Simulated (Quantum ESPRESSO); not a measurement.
# Electron bands of LiH

LiH in the cubic space group Fm3̄m, a = 4.074 Å. The plot shows bands computed with PBE in Quantum ESPRESSO (a plane-wave cutoff of 898 eV). Dots are the computed points. Zero is the top of the valence band.

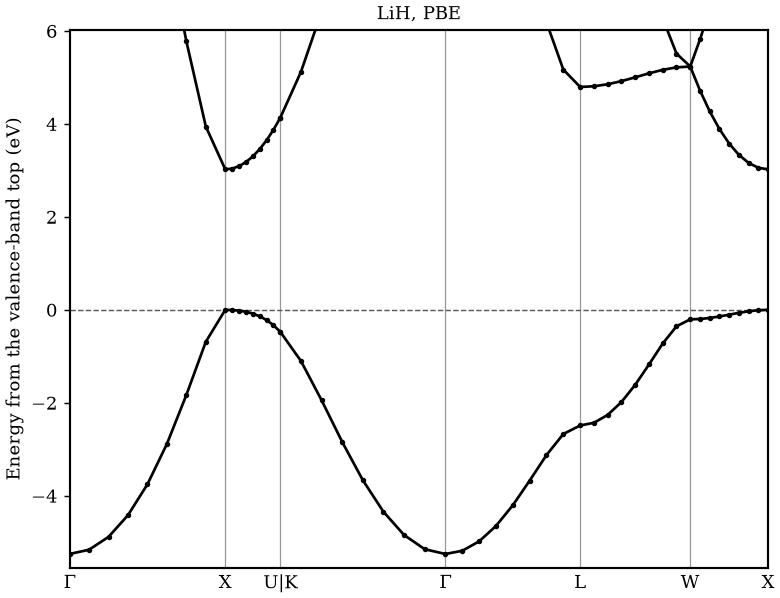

Both band edges lie at X on this path. The smallest gap on the path, 3.02 eV, is a vertical one to within 0.01 eV. The uppermost valence band stands alone and spans 5.3 eV. PBE as a rule gives too small a gap, so the measured one is probably larger.

Measured cost of this study's runs, whether or not they are used above (Quantum ESPRESSO's pw.x, PBE, LiH, 2 atoms, cutoff 66 Ry), all on 4 MPI ranks of Arm Neoverse V2, shared host:

| run | k-mesh | wall time |
| --- | --- | --- |
| SCF | 8×8×8 | 1.2 s |
| bands at fixed density | – | 1.1 s |

Each time is that of one step. Some steps read the files of earlier runs, which need not all be listed here.

[This study's Quantum ESPRESSO runs used version 7.5.]
